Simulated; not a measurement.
**MgCrF6: single-point calculation (part 1 of 3)**

The run: single-point calculation of MgCrF6 (P1, 8 atoms in the cell). Method and program: DFT LDA+U, scalar-relativistic, plane waves, PAW, Ueff = 3.7 eV on Cr d, spin-polarised.

The structure derives from a Materials Project entry. Figures and captions count atoms from 1; the log counts them from 0 in places.

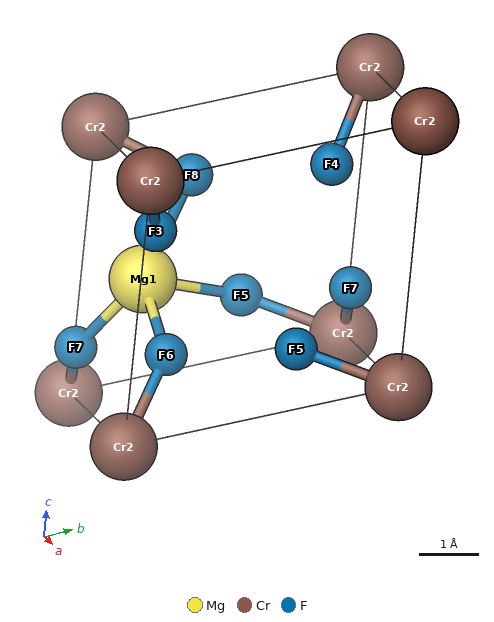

**Figure 1.** The input geometry (ball-and-stick view of the cell of the calculation, seen slightly off an axis; atoms are numbered from 1 in the order of the input). Near neighbours in the crystal (not all of them lie inside the picture): Mg has 6 F at 1.96 to 2.18 Å; Cr has 6 F at 1.84 to 1.89 Å; F has 1 Cr at 1.84 to 1.89 Å and 1 Mg at 1.96 to 2.18 Å.

## Input file
```yaml
crystal:
  lattice:
    - [5.1614566341, 0.0, 0.0]
    - [2.5563882387, 4.4907956916, 0.0]
    - [2.5111213927, 1.5201979506, 4.8209318089]
  atoms:
    - { symbol: Mg, position: [0.201099, 0.186408, 0.425748] }
    - { symbol: Cr, position: [0.998044, 0.998774, 0.998824], spin: 1.68 }
    - { symbol: F, position: [0.804153, 0.080103, 0.754089], spin: -0.03 }
    - { symbol: F, position: [0.356773, 0.811442, 0.748649] }
    - { symbol: F, position: [0.966116, 0.611265, 0.222808], spin: -0.01 }
    - { symbol: F, position: [0.615292, 0.208332, 0.220694], spin: 0.01 }
    - { symbol: F, position: [0.205749, 0.961476, 0.219987], spin: -0.01 }
    - { symbol: F, position: [0.078964, 0.356486, 0.754439], spin: -0.02 }
magnetization:
  spin_polarized: true
basis:
  ecutwfc: 420
  fft_grid_basis: typed
kpoints:
  mp_grid: { grid: [6, 6, 6] }
hamiltonian:
  xc: lda
  hubbard: { sites: [{ species: Cr, l: d, u_eff: 3.7 }] }
  pseudopotentials: { kind: paw }
scf:
  occupations: { method: gaussian, width: 0.05 }
output:
  forces: true
  stress: true
  eigenvalues: true
  bader: true
  write_density: true
  volumetric_format: npy
  populations: true
```

Run on 2 threads of AMD EPYC (Zen 3), 189 GiB of memory available, shared host.

Launch command:
```bash
dft run input.yaml --threads 2 --pin off --max-ram 4096MiB --backend cpu --events-out ev --progress --plain --runs-dir out
```

## The program's output
```
Mg: projections on atomic orbitals take those of the free atom [He] 2s2 2p6 3s2, of charge +0.00 (hamiltonian.pseudopotentials.projection_atoms); the dataset's partial waves leave at most 2.0e-8 of an orbital's norm unspanned inside its sphere
Cr: projections on atomic orbitals take those of the free atom [Ne] 3s2 3p6 3d5 4s1, of charge +0.00 (hamiltonian.pseudopotentials.projection_atoms); the dataset's partial waves leave at most 7.0e-7 of an orbital's norm unspanned inside its sphere
F: projections on atomic orbitals take those of the free atom [He] 2s2 2p5, of charge +0.00 (hamiltonian.pseudopotentials.projection_atoms); the dataset's partial waves leave at most 1.6e-8 of an orbital's norm unspanned inside its sphere
Engine: dft, x86_64-unknown-linux-gnu
Pseudopotentials: kind: paw
Pseudopotential: Mg, paw, valence charge 10, recommended cutoff 420 eV (normal), Mg.paw
Pseudopotential: Cr, paw, valence charge 14, recommended cutoff 420 eV (normal), Cr.paw
Pseudopotential: F, paw, valence charge 7, recommended cutoff 420 eV (normal), F.paw
Functional definition: SPW92
  exchange = slater_x
  correlation = pw_c
Crystal: 8 atoms, lattice volume = 111.745 Å³
Basis set: ecut = 420 eV, 2201 PW (Γ)
Bands: 42, of which v1, the nominal top of the filled ones, is band 33 counted from 1 (32 counted from 0)
Symmetry: 1 space group operations
Space group: P1 (ITA 1), of the structure as read, at distance tolerance 4.8e-5 Å
Magnetic group: BNS 1.1 (UNI 1), of the structure as read, at distance tolerance 4.8e-5 Å
k-points: 112 of 216 (time reversal used)
Non-local potential: Mg, projectors of the file, l = 0: 3, l = 1: 2, l = 2: 1
Non-local potential: Cr, projectors of the file, l = 0: 3, l = 1: 2, l = 2: 3, l = 3: 1
Non-local potential: F, projectors of the file, l = 0: 2, l = 1: 2, l = 2: 1
PAW form: soft (Blöchl's): semilocal exchange-correlation on the pseudo side does not see the compensation charge
PAW frozen core: Mg, regenerated for the run's functional, and the local potential with it (the file was generated under x = pbe(κ = 0.804, μ = 0.2195149727645171), c = pbe(β = 0.06672455060314922))
PAW frozen core: Cr, regenerated for the run's functional, and the local potential with it (the file was generated under x = pbe(κ = 0.804, μ = 0.2195149727645171), c = pbe(β = 0.06672455060314922))
PAW frozen core: F, regenerated for the run's functional, and the local potential with it (the file was generated under x = pbe(κ = 0.804, μ = 0.2195149727645171), c = pbe(β = 0.06672455060314922))
PAW one-centre angular grid: Mg, 110 points (default); XC on 64 Gauss nodes
PAW one-centre angular grid: Cr, 590 points (default); XC on 64 Gauss nodes
PAW one-centre angular grid: F, 110 points (default); XC on 64 Gauss nodes
Initial density: superposition of atomic densities (chi_scale 0.1, normalization cell, long waves kept (reshape's long-wave potential 0.11 eV rms))
Starting moments: Σ|m| = 1.76 μB on 6 of 8 sites
Initial wavefunctions: pseudopotential atomic-orbital guess
Functional: x = slater, c = lda
```

Time and hardware: the run behind this (8 atoms in its input) took 15 min of wall time on 2 threads of AMD EPYC (Zen 3). The machine was shared, so the time is rough. The program was a development build.
